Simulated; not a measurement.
# V_C-H in MgB2C2 (Pnnm), charge +2, part 2 of 2

Wanted: the geometry of V_C-H at charge +2 in MgB2C2 (Pnnm), and the states that it brings. We take a cell of 80 host atoms with 1 C taken out and 1 H put in.

Plane-wave PAW DFT, PBEsol, r2SCAN and LDA; relaxation and single points of a defect supercell at fixed charge in a uniform background.

So far. Step 2 (Relaxation, PBEsol): Neighbours of the added atoms: H80: B71 1.31, B45 1.93, Mg42 2.13 Å.

## (3) Single point on the relaxed structure

Level of this step: plane-wave PAW DFT, PBEsol; single point of a charged defect supercell on the structure relaxed with PBEsol.

This run also reports how far each state near the gap is spread, and the spin density at the nuclei.

Input file qp2_M1.point/input.yaml:

```yaml
crystal:
  checkpoint: "../qp2_M1.relax.run"
  host: checkpoint
total_charge: 2
basis:
  ecutwfc: 420
  xc_grid: 2
hamiltonian:
  xc: pbesol
kpoints:
  mp_grid: { grid: [1, 1, 1] }
magnetization:
  spin_polarized: true
  initial_magnetization: 1
  spin_locking: { lock_magnetization: hard }
scf:
  occupations: { method: fixed }
  max_iter: 80
output:
  forces: true
  eigenvalues: true
  charged_corrections:
    epsilon: [10.49, 6.47, 9.37]
    static_epsilon: [15.98, 10.31, 13.23]
    defect_position: [0.497092, 0.282568, 0.625]
  eigenstates: { localisation: true }
  populations: true
  efg: {}
checkpoint:
  read: "../qp2_M1.relax.run"
  write: "../qp2_M1.point.run"
  compress: false
  write_wavefunctions: false
  write_every: 100000
```

On the command line:

```bash
dft run input.yaml --threads 4 --pin off --max-ram 6594MiB --backend cpu --events-out ev --progress --plain --runs-dir out
```

Numbers of over 12 decimals in the logs are rounded to 6 here.

Log:

```text
[...]
crystal.checkpoint: the structure is that of <dir>, a `relax` run, at its step 11: its result, under pbesol at a charge of 2 e; 80 atoms read, 0 with a starting moment; crystal.structure_sha256 for this input is
[...]
Crystal: 80 atoms, lattice volume = 732.606 Å³
Basis set: ecut = 420 eV, 14317 PW (Γ), exchange–correlation on 120×120×150 points (8 copies of the dense FFT grid, shifted against one another)
Bands: 270, of which v1, the nominal top of the filled ones, is band 190 counted from 1 (189 counted from 0)
Symmetry: 1 space group operations
[...]
k-points: 1
[...]
Stability of the state it starts from, as read at its close in the collinear treatment: not read negative (Ritz values of 1 − χ₀K, real part plus size of imaginary part, from 1.1 to 1.3, by its mixing steps under no symmetry); [...]
Starting moments: Σ|m| = 1 μB on 80 of 80 sites; this step starts from the density that it was given
[...]
SCF iter   1: F=—  HF=-43167.298143 eV  |F-HF|=—  |Δ(HF+E_count)|=         —  Δρ=6.07e-7 (↑6.07e-7 ↓5.96e-7)  dr2=1.59e-8  dr2_m=3.20e-10  M=1.000 μB ∫|m|=1.120 μB  β_m=0.30  ethr=1.33e-11  ⟨swp⟩=3.5  Hψ=1271  notcnv=0
[...]
SCF iter   2: F=-43167.298143 eV  HF=-43167.298143 eV  |F-HF|=1.88e-9  |Δ(HF+E_count)|=  8.80e-10  Δρ=4.36e-7 (↑4.36e-7 ↓4.25e-7)  dr2=6.45e-9  dr2_m=2.13e-10  M=1.000 μB ∫|m|=1.120 μB  ethr=4.20e-12  ⟨swp⟩=2.0  Hψ=927  notcnv=0
SCF 1 converged in 2 iterations: F = -43167.298143 eV  dr2 = 6.45e-9
[...]
SCF converged after 2 iterations
[...]
Magnetization: 1.0000 μB (190.0000 up, 189.0000 down)
Absolute magnetization: 1.1228 μB (∫|ρ↑−ρ↓|, with the PAW one-centre terms)
[...]
Per-site moments (μB) at R_I (Å): [(0.000819352, 0.949525), (-6.907436362355245e-5, 0.947574), (0.000961106, 0.949169), [... 77 left out ...]
Free energy (F): -43167.298143 eV
[...]
Internal energy: -43167.298143 eV  (E = F + TS)
E sigma→0 (E₀):  -43167.298143 eV
Fermi energy:    8.382096 (↑ 8.382096, ↓ 7.699119) eV
[...]
--- Forces (eV/Å), atoms counted from 1 ---
  atom   1  Mg    -0.00176811    -0.00141327    -0.00117932
  atom   2  Mg     0.00045980    -0.00198122     0.00034940
  [... 39 atoms left out ...]
  atom  42  Mg    -0.01493360     0.00357723     0.00007048
  [... 1 atom left out ...]
  atom  44  Mg    -0.00391939    -0.00131537     0.00451484
  atom  45  B      0.00575788     0.00722849     0.00523320
  [... 6 atoms left out ...]
  atom  52  B      0.01256798    -0.00463718     0.01971105
  [... 3 atoms left out ...]
  atom  56  C     -0.00142234    -0.00301356    -0.00400087
  atom  57  C     -0.00765367     0.00196418    -0.01053798
  [... 5 atoms left out ...]
  atom  63  Mg     0.00386326    -0.00096885    -0.00013439
  [... 7 atoms left out ...]
  atom  71  B     -0.00816844    -0.00174474     0.00508237
  [... 4 atoms left out ...]
  atom  76  C      0.00345252    -0.00104340     0.00069807
  [... 3 atoms left out ...]
  atom  80  H     -0.00225164    -0.01072201     0.01721842
  max |Σ_I F_I| component: 3.12e-5 eV/Å
--- PAW observables at the nuclei: V_zz in 10²¹ V/m², potentials from the cell's mean, atoms counted from 1 ---
  [... 82 lines on atoms farther from the defect left out ...]
  atom  42  Mg V_zz =    +1.113245   η = 0.3934   by run symmetry: allowed
            electrostatic potential = -1101.739874 V   contact ρ = 7762.558411 e/Å³   contact ρ_s (e/Å³): all electrons +0.066121, valence +0.071260
  [... 2 lines on atoms farther from the defect left out ...]
  atom  44  Mg V_zz =    +0.857053   η = 0.6375   by run symmetry: allowed
[...]
atom  45  B  V_zz =    -3.274076   η = 0.9808   by run symmetry: allowed
[...]
atom  52  B  V_zz =    -3.947392   η = 0.3055   by run symmetry: allowed
[...]
atom  56  C  V_zz =    +2.231414   η = 0.3875   by run symmetry: allowed
[...]
atom  57  C  V_zz =    +1.832584   η = 0.8647   by run symmetry: allowed
[...]
atom  63  Mg V_zz =    +0.881574   η = 0.2858   by run symmetry: allowed
[...]
atom  71  B  V_zz =    +2.470101   η = 0.9909   by run symmetry: allowed
[...]
atom  76  C  V_zz =    +2.463981   η = 0.2788   by run symmetry: allowed
[...]
atom  80  H  V_zz =    +1.141328   η = 0.3057   by run symmetry: allowed
[...]
F Makov-Payne    = n/a  (the rows are of the electrons' constant alone; dft place-levels tells what screens the charge)
[...]
--- Band table (eV) ---
[...]
--- Löwdin populations: 80 sites ---
  site symbol       q [e]    m [muB]
     0     Mg      8.3129     0.0028
     1     Mg      8.3132    -0.0002
  [... 39 atoms left out ...]
    41     Mg      8.3204     0.0027
  [... 1 atom left out ...]
    43     Mg      8.3668     0.0509
    44      B      3.2325     0.1905
  [... 6 atoms left out ...]
    51      B      3.0137     0.0673
  [... 3 atoms left out ...]
    55      C      4.5824     0.0267
    56      C      4.6044     0.0131
  [... 5 atoms left out ...]
    62     Mg      8.3539     0.0397
  [... 7 atoms left out ...]
    70      B      3.2563     0.0504
  [... 4 atoms left out ...]
    75      C      4.5789     0.0318
  [... 3 atoms left out ...]
    79      H      1.0053     0.0135
  spilling = 0.005052 (of n_electrons = 379.000000)
```

Wall time 11 s (4 threads of Intel Xeon Platinum 8375C at 2.90GHz (Ice Lake), shared host); peak memory 1.4 GiB; 41 s of CPU time.

States next to the filling edge at the first k-point, on the run's own zero (eigenstates.tsv). The participation number counts the atoms that a state is spread over, of 80; bands count from 0.

```csv
spin,band,energy (eV),occupation,participation,largest share on,share
down,183,6.986,1.00,38.0,C17,0.06
down,184,7.022,1.00,31.1,C20,0.09
down,185,7.076,1.00,33.3,C54,0.07
down,186,7.093,1.00,35.2,C75,0.06
down,187,7.645,1.00,55.6,B45,0.04
down,188,7.699,1.00,31.0,C13,0.04
down,189,8.647,0.00,28.2,B45,0.10
down,190,9.201,0.00,32.3,B52,0.09
down,191,9.296,0.00,34.8,B71,0.07
down,192,9.571,0.00,41.3,B45,0.07
down,193,9.586,0.00,56.8,B31,0.04
up,184,7.007,1.00,30.8,C20,0.09
up,185,7.059,1.00,32.2,C16,0.07
up,186,7.079,1.00,34.7,C37,0.06
up,187,7.585,1.00,54.8,B45,0.05
up,188,7.696,1.00,31.0,C13,0.04
up,189,8.382,1.00,32.0,B45,0.09
up,190,9.130,0.00,28.7,B52,0.11
up,191,9.257,0.00,34.1,B71,0.08
up,192,9.529,0.00,42.4,B45,0.06
up,193,9.551,0.00,52.7,B6,0.04
up,194,9.586,0.00,54.3,B32,0.05
```

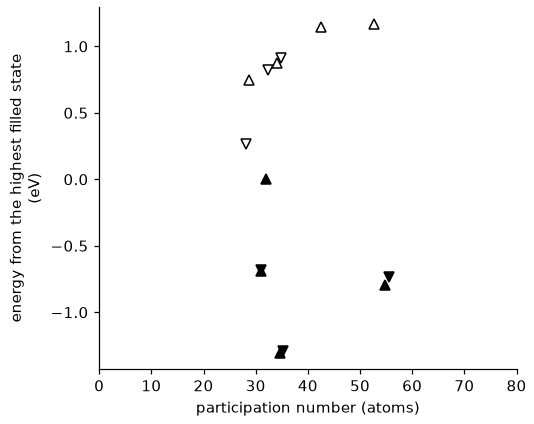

States next to the filling edge at the first k-point: energy against spread. Filled marks are occupied, open marks empty; triangles up and down are the spins.

Under PBEsol at the zone centre alone, the highest filled state is spin up, spread over 32 of 80 atoms, and the lowest empty one, 0.27 eV above it, is spin down, spread over 28 of 80 atoms.

Valence electrons by atom (Löwdin), nearest atoms first, with the excess over far atoms of the same element, which can also hold differences between inequivalent host sites (the log counts sites from 0):

```csv
atom,distance from the centre (Å),electrons,excess
H80,0.57,1.005,-
B71,1.72,3.256,0.135
B45,1.78,3.232,0.111
B52,1.97,3.014,-0.108
Mg63,2.34,8.354,0.040
Mg44,2.37,8.367,0.053
Mg42,2.46,8.320,0.006
C57,2.71,4.604,-0.013
```

The atoms' spheres hold 0.33 of the 1 μB, none over 0.04 μB.

Isotropic hyperfine couplings from the contact spin densities (Fermi contact term with core polarisation, no dipolar part), the largest:

```csv
atom,isotope,distance from the centre (Å),contact spin density (e/Å³),A (MHz)
H80,1H,0.57,0.0657,43.5
C54,13C,3.73,0.157,26.1
Mg44,25Mg,2.37,0.617,-25.0
Mg63,25Mg,2.34,0.518,-21.0
C59,13C,3.88,0.0575,9.6
B71,11B,1.72,0.0417,8.9
C79,13C,3.88,0.0516,8.6
B45,11B,1.78,0.0369,7.8
Mg60,25Mg,4.78,0.146,-5.9
Mg21,25Mg,4.78,0.139,-5.6
```

## (4) Single point, r2SCAN

r2SCAN on the same structure is run to see how far the result rests on the functional, though not on the errors that semilocal functionals share.

Input file qp2_M1.r2scan/input.yaml:

```yaml
crystal:
  checkpoint: "../qp2_M1.relax.run"
  host: checkpoint
total_charge: 2
basis:
  ecutwfc: 500
  xc_grid: 2
hamiltonian:
  xc: r2scan
kpoints:
  mp_grid: { grid: [1, 1, 1] }
magnetization:
  spin_polarized: true
  initial_magnetization: 1
  spin_locking: { lock_magnetization: hard }
scf:
  occupations: { method: fermi_dirac, width: 0.01 }
  max_iter: 80
output:
  forces: true
  eigenvalues: true
  charged_corrections:
    epsilon: [10.49, 6.47, 9.37]
    static_epsilon: [15.98, 10.31, 13.23]
    defect_position: [0.497092, 0.282568, 0.625]
checkpoint:
  write: "../qp2_M1.r2scan.run"
  compress: false
  write_wavefunctions: false
  write_every: 100000
```

Log:

```text
[...]
Warning: This run holds its total moment fixed (magnetization.spin_locking.lock_magnetization: hard) and mixes its density by anderson or broyden (scf.mixing.algorithm, typed or taken by auto). [...]
[...]
Crystal: 80 atoms, lattice volume = 732.606 Å³
Basis set: ecut = 500 eV, 18615 PW (Γ), exchange–correlation on 128×128×162 points (8 copies of the dense FFT grid, shifted against one another)
Bands: 270, of which v1, the nominal top of the filled ones, is band 190 counted from 1 (189 counted from 0)
Symmetry: 1 space group operations
[...]
k-points: 1
[...]
Starting moments: Σ|m| = 1 μB on 80 of 80 sites
[...]
--- Forces (eV/Å), atoms counted from 1 ---
  atom   1  Mg    -0.00799044    -0.02616965    -0.00609165
  atom   2  Mg    -0.00620466    -0.02881522    -0.00363773
  [... 39 atoms left out ...]
  atom  42  Mg    -0.02563374    -0.04383410     0.01484630
  [... 1 atom left out ...]
  atom  44  Mg    -0.05731342     0.07348983    -0.01694905
  atom  45  B     -0.08684946     0.05499623    -0.02078098
  [... 6 atoms left out ...]
  atom  52  B      0.12105991    -0.11824351    -0.18154416
  [... 3 atoms left out ...]
  atom  56  C     -0.05205385    -0.06229248     0.06693087
  atom  57  C     -0.24856579     0.03681346    -0.05700404
  [... 5 atoms left out ...]
  atom  63  Mg    -0.03472121     0.04334255     0.01711774
  [... 7 atoms left out ...]
  atom  71  B     -0.03097242    -0.10126251    -0.04798436
  [... 4 atoms left out ...]
  atom  76  C     -0.05809729    -0.05270503    -0.05858759
  [... 3 atoms left out ...]
  atom  80  H      0.18676235    -0.01012360     0.24415515
  max |Σ_I F_I| component: 1.98e-3 eV/Å
[...]
--- Band table (eV) ---
[...]
[key lines of the parts left out:]
SCF converged after 15 iterations
Magnetization: 1.0000 μB (190.0000 up, 189.0000 down)
Free energy (F): -43682.405321 eV
Fermi energy:    8.662404 (↑ 8.865812, ↓ 8.320263) eV
```

Elapsed: 23 s, on 4 threads; peak memory 2 GiB; 87 s of CPU time.

Under r2SCAN at the zone centre alone the largest force component on this structure is 0.25 eV/Å, so it isn't at rest in these settings. Filled and empty levels lie 0.57 eV apart, against 0.27 eV under PBEsol at the same k-points.

The largest moments in the atoms' spheres: B45 0.05, Mg44 0.02, C55 0.02, Mg63 0.02, H80 0.02, C54 0.02 μB.

## (5) Single point, LDA

LDA on the same structure is run to see how far the result rests on the functional, though not on the errors that semilocal functionals share.

qp2_M1.lda/input.yaml, as its differences from qp2_M1.r2scan/input.yaml of step 4:

```diff
@@ -5,6 +5,6 @@
 basis:
-  ecutwfc: 500
+  ecutwfc: 420
   xc_grid: 2
 hamiltonian:
-  xc: r2scan
+  xc: lda
 kpoints:
@@ -26,3 +26,3 @@
 checkpoint:
-  write: "../qp2_M1.r2scan.run"
+  write: "../qp2_M1.lda.run"
   compress: false
```

Log:

```text
[...]
Crystal: 80 atoms, lattice volume = 732.606 Å³
Basis set: ecut = 420 eV, 14317 PW (Γ), exchange–correlation on 120×120×150 points (8 copies of the dense FFT grid, shifted against one another)
Bands: 270, of which v1, the nominal top of the filled ones, is band 190 counted from 1 (189 counted from 0)
Symmetry: 1 space group operations
[...]
k-points: 1
[...]
Starting moments: Σ|m| = 1 μB on 80 of 80 sites
[...]
SCF iter   1: F=—  HF=-42835.195479 eV  |F-HF|=—  |Δ(HF+E_count)|=         —  Δρ=5.80e-2 (↑5.73e-2 ↓5.80e-2)  dr2=1.18e2  dr2_m=6.19e-2  M=1.000 μB ∫|m|=1.008 μB  β_m=0.30  ethr=3.10e-3  ⟨swp⟩=6.0  Hψ=2236  notcnv=0  defer=40
[...]
--- Forces (eV/Å), atoms counted from 1 ---
  atom   1  Mg     0.00064626    -0.00370314    -0.00253747
  atom   2  Mg    -0.00523061    -0.00619988    -0.00198602
  [... 39 atoms left out ...]
  atom  42  Mg    -0.00195068    -0.04219706     0.01870975
  [... 1 atom left out ...]
  atom  44  Mg    -0.05381497     0.03528169    -0.01904443
  atom  45  B     -0.15061281    -0.00582318     0.01090575
  [... 6 atoms left out ...]
  atom  52  B      0.07585350    -0.12153996    -0.13435131
  [... 3 atoms left out ...]
  atom  56  C     -0.05011232     0.06333715     0.04667676
  atom  57  C     -0.12288335     0.06719434    -0.05998023
  [... 5 atoms left out ...]
  atom  63  Mg    -0.04856455     0.03148803     0.02760786
  [... 7 atoms left out ...]
  atom  71  B      0.07684737    -0.06765934     0.14635947
  [... 4 atoms left out ...]
  atom  76  C     -0.03763210     0.05418470    -0.05828732
  [... 3 atoms left out ...]
  atom  80  H      0.01880898    -0.00670897     0.04717049
  max |Σ_I F_I| component: 3.82e-5 eV/Å
[...]
--- Band table (eV) ---
[...]
[key lines of the parts left out:]
SCF converged after 11 iterations
Magnetization: 1.0000 μB (190.0000 up, 189.0000 down)
Free energy (F): -42793.891135 eV
Fermi energy:    8.318555 (↑ 8.583467, ↓ 7.953421) eV
```

The job ended after 9.1 s (4 threads; peak memory 1.4 GiB).

Under LDA at the zone centre alone the largest force component on this structure is 0.15 eV/Å, so it isn't at rest in these settings. Filled and empty levels lie 0.19 eV apart, against 0.27 eV under PBEsol at the same k-points.

The atoms' spheres hold 0.34 of the 1 μB, none over 0.04 μB.

From the caveats of place-levels on the PBEsol run of this state at the zone centre alone, each cut to its opening words:

- charge +2 (1 μB): how wide its charge is, is not read beside other atoms or cores, and a band state would take no correction
- charge +2 (1 μB): its only k-point is the zone centre, where a defect's energies can be off by tenths of an eV or more
- charge +2 (1 μB): its displacements don't fall off away from the defect: farther atoms stand 0.024 Å off the host's places

Against step 4 (now LDA and cutoff 420 eV), the absolute moment goes from 1.25 to 1.08 μB.

## (6) Outcome

```
charge                                                                 : +2
total moment                                                           : 1.00 μB, locked in the input
energy gained in the first finished relaxation of this state as set up : 7.58 eV, from the start as set up
largest displacement from the places given at the start (PBEsol)       : 0.57 Å
atoms nearest to the centre (PBEsol)                                   : H 0.57, B 1.72, B 1.78, B 1.97, Mg 2.34, Mg 2.37 Å
highest filled state at the first k-point                              : spin up, spread over 32 of 80 atoms
lowest empty state at the first k-point                                : 0.27 eV above it, spin down, spread over 28 of 80 atoms
```

What this shows: At charge +2 the cell relaxes by 7.58 eV from its start (a figure that depends in part on that start) in its first finished relaxation; after the last one (PBEsol) atoms stand up to 0.57 Å from the places given at the start; at the first k-point the highest filled state is spread over 32 of 80 atoms and the lowest empty one lies 0.27 eV above it. place-levels (PBEsol) holds charge +2 at 1 μB, and puts (+3/+2) at -0.15 eV (no change of the lowest state) and (+2/+1) at -0.42 eV (no change of the lowest state) above the valence top, with a gap of 1.29 eV. The energy fell by 7.579 eV from the randomly displaced start; against the sites as typed, H80 ends farthest off, by 0.57 Å, once the mean shift is taken out. Under PBEsol the spin or a carrier reads as spread out; as far as it is, those hyperfine couplings shrink as the cell grows and aren't those of a centre alone. Under r2SCAN at the zone centre alone the largest force component on this structure is 0.25 eV/Å, so it isn't at rest in these settings. Limits: sampling at the zone centre alone can move energies of charged and open-shell states by tenths of an eV or more in cells of this size; the images are only 8.5 Å apart; PBEsol makes the gap too small and tends to spread out bound carriers.

[Logs are printed without paths, hosts, clocks, repeated set-up lines and the standing remarks that a program may print on its own settings, such as how far it seeks lower states.]

[Hosts, paths, dates, database ids (printed as entryN), source tags and the programs' standing remarks are cut or masked in the printed files.]

[A defect's name tells the site on which it was built; relaxed atoms can leave that site.]

[For some hosts the program warned that the k-mesh of the response run may be too coarse for force constants and the static dielectric constant; such warnings are not shown here.]
